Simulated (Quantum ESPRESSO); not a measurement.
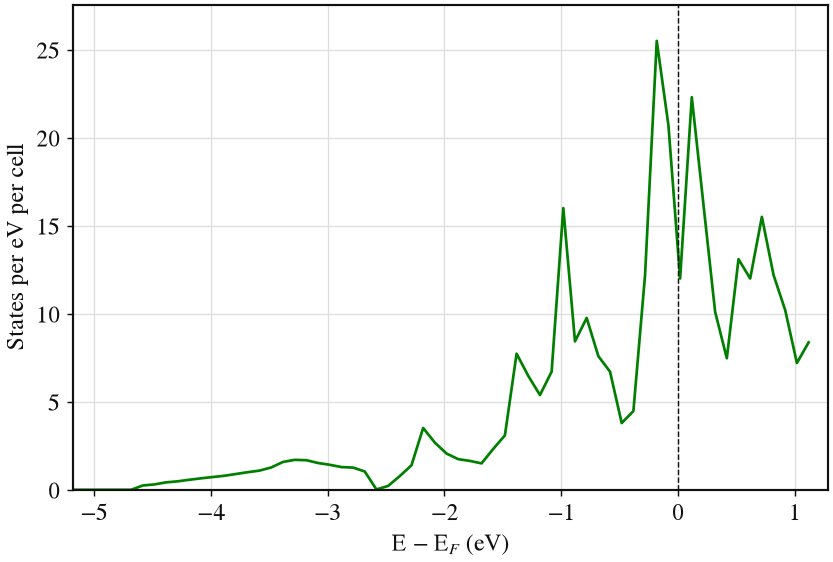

Density of states. Energies are counted from the Fermi level.

Structure: KTi$_{2}$, space group Fd-3m (No. 227), 6 atoms in the primitive cell; cubic a = 8.421 Å.

Computed with Quantum ESPRESSO 7.5: PBE, JTH 2.0 PBE, no spin polarisation, no spin-orbit coupling, 6×6×6 k mesh in the self-consistent step, 490 eV cutoff, cold smearing of 0.1 eV.

> What is the density of states at the Fermi level?

It is a metal. The density of states is about 17 per eV and cell at the Fermi level (mean within 0.1 eV) and changes fast nearby: within 0.3 eV it runs from 11 to 26 per eV and cell.

The density of states was taken with the optimised tetrahedron method. With so many states at the Fermi level a magnetic or distorted state may lie lower. The cell was built by a generator and needn't be a form met in nature. The cell was invented and not relaxed, so its bond lengths can be off.

Run time: the Quantum ESPRESSO run behind this (6 atoms in its input) needed 3.4 min (wall time) on one thread of Intel Xeon 6975P-C (Granite Rapids). The host was shared, so the time is rough.
